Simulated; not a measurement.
# Run report: CH7FOSi2, molecular dynamics (part 1 of 2)

System: CH7FOSi2, SMILES CO[SiH2][SiH2]F.
Method: RKS revPBE/6-31G*.

The geometry comes from this level: PBE0-D4/def2-TZVP. Figures and captions count atoms from 1; the log counts them from 0 in places.

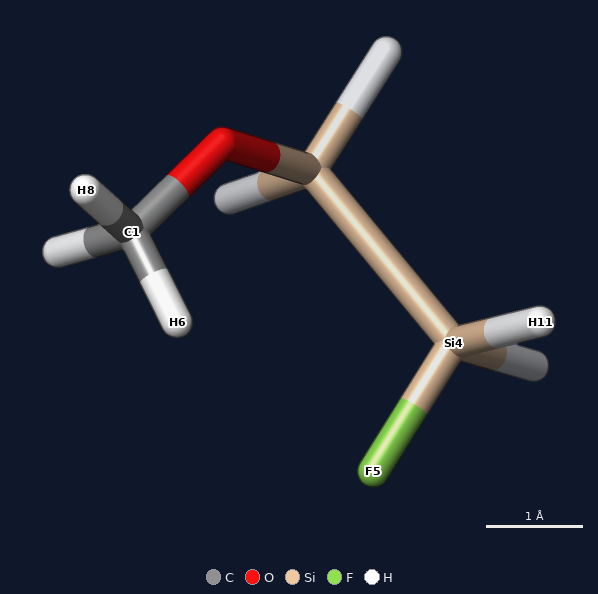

Figure 1. The input geometry (stick view, seen at a tilt; atoms are numbered from 1 in the order of the input). Bond lengths as drawn: C–H 1.09 to 1.10 Å, C–O 1.41 Å, F–Si 1.61 Å, H–Si 1.49 Å, O–Si 1.64 Å and Si–Si 2.36 Å.

## Input file
```yaml
crystal:
  periodic: [false, false, false]
  atoms:
    - {symbol: C, position_ang: [-1.578640, 0.238016, 1.179721]}
    - {symbol: O, position_ang: [-0.478128, -0.641354, 1.262235]}
    - {symbol: Si, position_ang: [0.985951, -0.290400, 0.599622]}
    - {symbol: Si, position_ang: [0.889202, -0.151362, -1.749474]}
    - {symbol: F, position_ang: [-0.120139, 1.029068, -2.179518]}
    - {symbol: H, position_ang: [-1.870287, 0.425169, 0.139983]}
    - {symbol: H, position_ang: [-1.357571, 1.199717, 1.656606]}
    - {symbol: H, position_ang: [-2.419886, -0.222575, 1.699420]}
    - {symbol: H, position_ang: [1.900546, -1.395763, 0.983413]}
    - {symbol: H, position_ang: [1.514285, 0.999030, 1.136816]}
    - {symbol: H, position_ang: [0.385960, -1.406468, -2.368860]}
    - {symbol: H, position_ang: [2.225409, 0.161822, -2.325964]}
basis:
  gaussian: {orbitals: "6-31G*"}
hamiltonian: {xc: {name: revPBE}}
md: {timestep: 0.5 fs, n_steps: 20, ensemble: nve, temperature: 500, initial_velocities: maxwell_boltzmann, seed: 45}
```

Run on 4 threads of Intel Xeon, 15 GiB of memory available, shared host.

Command:
```bash
dft run in.yaml --threads 4 --pin off --events-out ev --progress --plain --max-ram 10444MiB
```

## Log
```
Functional definition: revPBE
  name "revPBE"
  cite "Zhang & Yang, Phys. Rev. Lett. 80, 890 (1998) doi:10.1103/PhysRevLett.80.890"
  cite "Perdew, Burke & Ernzerhof, Phys. Rev. Lett. 77, 3865 (1996) doi:10.1103/PhysRevLett.77.3865"
  parameter kappa = 1.245
  parameter beta = 0.06672455060314922
  exchange = pbe_x(kappa = kappa, mu = beta*pi^2/3)
  correlation = pbe_c(beta = beta)
1154 factors; their error is unknown
mean field evaluation 1: about -21659.5854 eV, gradient 5.6e1 eV
mean field evaluation 2: about -21633.4525 eV, gradient 1.3e2 eV
mean field evaluation 4: about -21665.4758 eV, gradient 8.9e0 eV
mean field evaluation 8: about -21665.6133 eV, gradient 1.6e-1 eV
mean field evaluation 16: about -21665.5132 eV, gradient 3.7e-5 eV
mean field -21665.51316262 eV, -796.1929233139 hartree, gradient 3.7e-5 eV, S^2 0.000000; 0 other end points of the search recorded, 0 dependent functions left out
the calculation of the forces begins
reference -21665.51321173 eV, -796.1929251188 hartree; 29, 29 occupied and 68, 68 virtual orbitals, 1154 factors
md step     0: t =     0.00 fs  T =   500.0 K  F+E_penalty+E_count = -21665.51316262 eV  E_kin = 0.646300 eV  conserved = -21664.86686262 eV  (27 SCF iters)
these checks for a lower state are left out or cut short: starts, cluster_reference, orbital_swaps, neighbouring_geometries, increment
1154 factors; their error is unknown
mean field -21665.49476482 eV, -796.1922472072 hartree, gradient 1.5e-5 eV, S^2 0.000000; 0 other end points of the search recorded, 0 dependent functions left out
[... from here on the field's lines of each further geometry are left out, up to the last ...]
md step     1: t =     0.50 fs  T =   486.0 K  F+E_penalty+E_count = -21665.49476482 eV  E_kin = 0.628139 eV  conserved = -21664.86662549 eV  (30 SCF iters)
md step     2: t =     1.00 fs  T =   463.0 K  F+E_penalty+E_count = -21665.46471180 eV  E_kin = 0.598420 eV  conserved = -21664.86629176 eV  (31 SCF iters)
md step     3: t =     1.50 fs  T =   435.0 K  F+E_penalty+E_count = -21665.42825176 eV  E_kin = 0.562296 eV  conserved = -21664.86595551 eV  (30 SCF iters)
md step     4: t =     2.00 fs  T =   406.1 K  F+E_penalty+E_count = -21665.39065672 eV  E_kin = 0.524946 eV  conserved = -21664.86571085 eV  (30 SCF iters)
md step     5: t =     2.50 fs  T =   379.2 K  F+E_penalty+E_count = -21665.35578309 eV  E_kin = 0.490174 eV  conserved = -21664.86560903 eV  (31 SCF iters)
md step     6: t =     3.00 fs  T =   355.6 K  F+E_penalty+E_count = -21665.32528863 eV  E_kin = 0.459653 eV  conserved = -21664.86563530 eV  (31 SCF iters)
md step     7: t =     3.50 fs  T =   335.1 K  F+E_penalty+E_count = -21665.29884036 eV  E_kin = 0.433116 eV  conserved = -21664.86572402 eV  (31 SCF iters)
md step     8: t =     4.00 fs  T =   316.6 K  F+E_penalty+E_count = -21665.27509574 eV  E_kin = 0.409297 eV  conserved = -21664.86579851 eV  (30 SCF iters)
md step     9: t =     4.50 fs  T =   299.4 K  F+E_penalty+E_count = -21665.25286525 eV  E_kin = 0.387055 eV  conserved = -21664.86581066 eV  (30 SCF iters)
md step    10: t =     5.00 fs  T =   283.3 K  F+E_penalty+E_count = -21665.23188843 eV  E_kin = 0.366138 eV  conserved = -21664.86574999 eV  (31 SCF iters)
md step    11: t =     5.50 fs  T =   268.7 K  F+E_penalty+E_count = -21665.21301540 eV  E_kin = 0.347375 eV  conserved = -21664.86564018 eV  (31 SCF iters)
md step    12: t =     6.00 fs  T =   257.1 K  F+E_penalty+E_count = -21665.19787987 eV  E_kin = 0.332361 eV  conserved = -21664.86551869 eV  (31 SCF iters)
md step    13: t =     6.50 fs  T =   249.8 K  F+E_penalty+E_count = -21665.18832719 eV  E_kin = 0.322905 eV  conserved = -21664.86542245 eV  (30 SCF iters)
md step    14: t =     7.00 fs  T =   247.9 K  F+E_penalty+E_count = -21665.18582848 eV  E_kin = 0.320449 eV  conserved = -21664.86537941 eV  (31 SCF iters)
md step    15: t =     7.50 fs  T =   251.9 K  F+E_penalty+E_count = -21665.19103081 eV  E_kin = 0.325626 eV  conserved = -21664.86540441 eV  (31 SCF iters)
md step    16: t =     8.00 fs  T =   261.5 K  F+E_penalty+E_count = -21665.20351396 eV  E_kin = 0.338016 eV  conserved = -21664.86549814 eV  (31 SCF iters)
md step    17: t =     8.50 fs  T =   275.5 K  F+E_penalty+E_count = -21665.22177173 eV  E_kin = 0.356124 eV  conserved = -21664.86564816 eV  (29 SCF iters)
md step    18: t =     9.00 fs  T =   292.1 K  F+E_penalty+E_count = -21665.24340729 eV  E_kin = 0.377576 eV  conserved = -21664.86583118 eV  (31 SCF iters)
md step    19: t =     9.50 fs  T =   309.1 K  F+E_penalty+E_count = -21665.26551205 eV  E_kin = 0.399498 eV  conserved = -21664.86601408 eV  (31 SCF iters)
the calculation of the forces begins
reference -21665.28523789 eV, -796.1845472348 hartree; 29, 29 occupied and 68, 68 virtual orbitals, 1154 factors
1154 factors; their error is unknown
mean field evaluation 192: about -21665.2852 eV, gradient 2.2e-3 eV
mean field -21665.28518841 eV, -796.1845454163 hartree, gradient 1.5e-5 eV, S^2 0.000000; 1 other end points of the search recorded, 0 dependent functions left out
the calculation of the forces begins
reference -21665.28523789 eV, -796.1845472348 hartree; 29, 29 occupied and 68, 68 virtual orbitals, 1154 factors
md step    20: t =    10.00 fs  T =   324.2 K  F+E_penalty+E_count = -21665.28518841 eV  E_kin = 0.419029 eV  conserved = -21664.86615990 eV  (28 SCF iters)
```

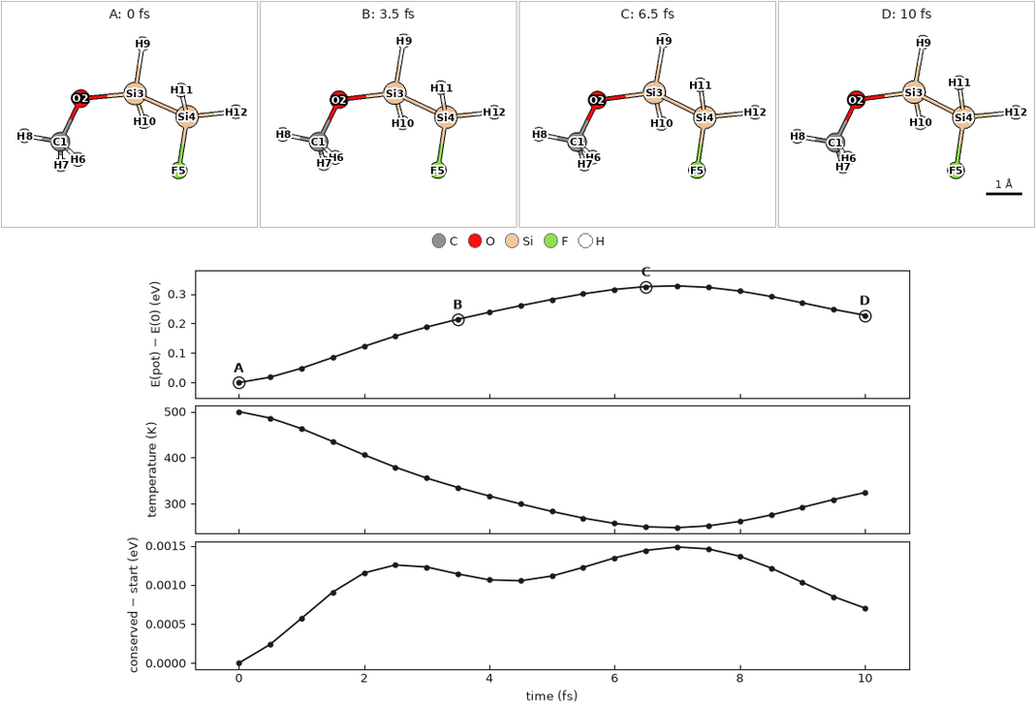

Figure 2. Frames of the molecular dynamics (ball-and-stick, seen at a tilt) above the curves, on which the letters mark them. The trajectory kept here has 21 frames over 10 fs. The temperature starts at 500 K, ranges from 248 to 500 K and averages 275 K over the second half. The potential energy ends 0.228 eV above its first value. The conserved quantity stays within 0.0015 eV. After an unweighted best fit of the last frame on the first, the root-mean-square displacement is 0.14 Å, and H6 has moved furthest (0.22 Å).

```
Total energy: -21665.28523789 eV, -796.1845472348 hartree
Atom 0 at    -1.628948     0.251383     1.214716 Å, force    -0.535423     0.206297    -0.076479 eV/Å
Atom 1 at    -0.551674    -0.640285     1.241833 Å, force     2.388386    -1.075886    -0.280342 eV/Å
Atom 2 at     1.052598    -0.307017     0.584554 Å, force    -2.249362     0.901711     0.616928 eV/Å
Atom 3 at     0.886303    -0.128946    -1.725682 Å, force     1.901491    -1.470215    -0.710325 eV/Å
Atom 4 at    -0.125165     1.018097    -2.200679 Å, force    -1.016197     0.762337    -0.387931 eV/Å
Atom 5 at    -2.068769     0.310227     0.195377 Å, force    -0.095311     0.146483     0.093623 eV/Å
Atom 6 at    -1.294592     1.255213     1.523770 Å, force    -0.319158     0.320173     0.118583 eV/Å
Atom 7 at    -2.410889    -0.140978     1.916287 Å, force     0.327582     0.320843    -0.275338 eV/Å
Atom 8 at     1.924797    -1.464534     0.857256 Å, force     0.228115    -0.276181     0.336620 eV/Å
Atom 9 at     1.503529     1.038208     1.164447 Å, force     0.165867    -0.462326    -0.006090 eV/Å
Atom 10 at     0.552095    -1.545198    -2.266681 Å, force    -0.183403     0.716298     0.137485 eV/Å
Atom 11 at     2.257637     0.176964    -2.406467 Å, force    -0.612586    -0.089535     0.433267 eV/Å
Dipole moment:     0.089821     0.044687     0.099970 e Å
```

## Trajectory as extended XYZ (Å, eV, eV/Å), 21 frames, from step=0 to step=20
```
12
Properties=species:S:1:pos:R:3:forces:R:3 step=0 time_fs=0.0 energy=-21665.51316 temperature=500.0
C    -1.5786    0.2380    1.1797   -0.1955   0.2000  -0.0400
O    -0.4781   -0.6414    1.2622   -0.4495  -0.8151   0.5977
Si    0.9860   -0.2904    0.5996    0.7068   0.2051  -0.5810
Si    0.8892   -0.1514   -1.7495    0.4594  -0.5015   0.3272
F    -0.1201    1.0291   -2.1795   -0.7407   0.8751  -0.3061
H    -1.8703    0.4252    0.1400   -0.1436   0.1004  -0.3724
H    -1.3576    1.1997    1.6566    0.0353   0.3827   0.1743
H    -2.4199   -0.2226    1.6994   -0.3300  -0.1689   0.1988
H     1.9005   -1.3958    0.9834    0.1824  -0.2102   0.1053
H     1.5143    0.9990    1.1368    0.1773   0.2639   0.1248
H     0.3860   -1.4065   -2.3689   -0.0461  -0.3333  -0.1153
H     2.2254    0.1618   -2.3260    0.3442   0.0020  -0.1132
12
Properties=species:S:1:pos:R:3:forces:R:3 step=1 time_fs=0.5 energy=-21665.49476 temperature=486.0
C    -1.5811    0.2372    1.1822    0.0980   0.3581  -0.1934
O    -0.4845   -0.6389    1.2610    0.0089  -0.9982   0.5142
Si    0.9896   -0.2910    0.5988    0.5245   0.0225  -0.4649
Si    0.8883   -0.1494   -1.7487    0.4754  -0.5370   0.4582
F    -0.1190    1.0271   -2.1800   -0.8361   0.9553  -0.3414
H    -1.8738    0.4113    0.1431   -0.2119   0.1743  -0.4383
H    -1.3386    1.1972    1.6497   -0.0844   0.4483   0.1781
H    -2.4086   -0.2221    1.7038   -0.6266  -0.2496   0.3986
H     1.9088   -1.4088    0.9760    0.0609  -0.0590   0.0794
H     1.5087    1.0007    1.1351    0.2072   0.2716   0.1503
H     0.4001   -1.4061   -2.3599   -0.1186  -0.4352  -0.1707
H     2.2145    0.1599   -2.3268    0.5027   0.0490  -0.1702
12
Properties=species:S:1:pos:R:3:forces:R:3 step=2 time_fs=1.0 energy=-21665.46471 temperature=463.0
C    -1.5836    0.2364    1.1847    0.3487   0.5407  -0.3434
O    -0.4908   -0.6365    1.2598    0.4575  -1.1822   0.4339
Si    0.9932   -0.2916    0.5979    0.3537  -0.1424  -0.3488
Si    0.8874   -0.1475   -1.7478    0.4956  -0.5800   0.5727
F    -0.1179    1.0253   -2.1805   -0.9270   1.0296  -0.3753
H    -1.8778    0.3978    0.1451   -0.2694   0.2398  -0.4642
H    -1.3199    1.1957    1.6433   -0.2134   0.4742   0.1632
H    -2.3988   -0.2221    1.7092   -0.8795  -0.3079   0.5747
H     1.9172   -1.4220    0.9687   -0.0576   0.0901   0.0553
H     1.5036    1.0030    1.1337    0.2303   0.2661   0.1699
H     0.4140   -1.4068   -2.3514   -0.1832  -0.5205  -0.2170
H     2.2048    0.1581   -2.3280    0.6445   0.0925  -0.2211
12
Properties=species:S:1:pos:R:3:forces:R:3 step=3 time_fs=1.5 energy=-21665.42825 temperature=435.0
C    -1.5860    0.2357    1.1871    0.5266   0.7253  -0.4744
O    -0.4971   -0.6344    1.2588    0.8884  -1.3624   0.3575
Si    0.9969   -0.2922    0.5970    0.1929  -0.2828  -0.2348
Si    0.8866   -0.1457   -1.7469    0.5255  -0.6335   0.6635
F    -0.1170    1.0235   -2.1811   -1.0123   1.0971  -0.4074
H    -1.8825    0.3850    0.1461   -0.3140   0.2959  -0.4463
H    -1.3017    1.1954    1.6372   -0.3498   0.4625   0.1325
H    -2.3912   -0.2229    1.7159   -1.0582  -0.3277   0.7052
H     1.9255   -1.4350    0.9616   -0.1685   0.2312   0.0347
H     1.4991    1.0059    1.1327    0.2464   0.2469   0.1830
H     0.4275   -1.4088   -2.3434   -0.2375  -0.5827  -0.2515
H     2.1966    0.1565   -2.3297    0.7605   0.1301  -0.2620
12
Properties=species:S:1:pos:R:3:forces:R:3 step=4 time_fs=2.0 energy=-21665.39066 temperature=406.1
C    -1.5883    0.2352    1.1893    0.6093   0.8887  -0.5713
O    -0.5032   -0.6325    1.2577    1.2942  -1.5338   0.2857
Si    1.0007   -0.2929    0.5961    0.0409  -0.3941  -0.1243
Si    0.8858   -0.1439   -1.7459    0.5703  -0.6998   0.7249
F    -0.1162    1.0220   -2.1818   -1.0910   1.1570  -0.4375
H    -1.8879    0.3728    0.1460   -0.3446   0.3424  -0.3856
H    -1.2843    1.1962    1.6315   -0.4900   0.4194   0.0904
H    -2.3860   -0.2245    1.7243   -1.1394  -0.2969   0.7715
H     1.9334   -1.4474    0.9546   -0.2681   0.3594   0.0185
H     1.4951    1.0095    1.1321    0.2556   0.2142   0.1893
H     0.4404   -1.4121   -2.3360   -0.2800  -0.6165  -0.2724
H     2.1902    0.1553   -2.3321    0.8429   0.1600  -0.2893
12
Properties=species:S:1:pos:R:3:forces:R:3 step=5 time_fs=2.5 energy=-21665.35578 temperature=379.2
C    -1.5904    0.2348    1.1915    0.5876   1.0121  -0.6240
O    -0.5091   -0.6307    1.2567    1.6682  -1.6917   0.2189
Si    1.0044   -0.2936    0.5952   -0.1035  -0.4738  -0.0186
Si    0.8851   -0.1422   -1.7449    0.6343  -0.7798   0.7528
F    -0.1155    1.0205   -2.1824   -1.1621   1.2084  -0.4650
H    -1.8942    0.3614    0.1449   -0.3614   0.3799  -0.2876
H    -1.2681    1.1980    1.6259   -0.6290   0.3537   0.0423
H    -2.3836   -0.2268    1.7346   -1.1140  -0.2113   0.7636
H     1.9406   -1.4590    0.9476   -0.3541   0.4715   0.0074
H     1.4918    1.0135    1.1320    0.2584   0.1690   0.1892
H     0.4526   -1.4169   -2.3292   -0.3100  -0.6185  -0.2787
H     2.1859    0.1544   -2.3352    0.8857   0.1805  -0.3001
```

The run behind this (12 atoms in its input) took 23 s (wall time) on 4 threads of Intel Xeon 6975P-C. The machine was shared, so the time is rough. The program was a development build.
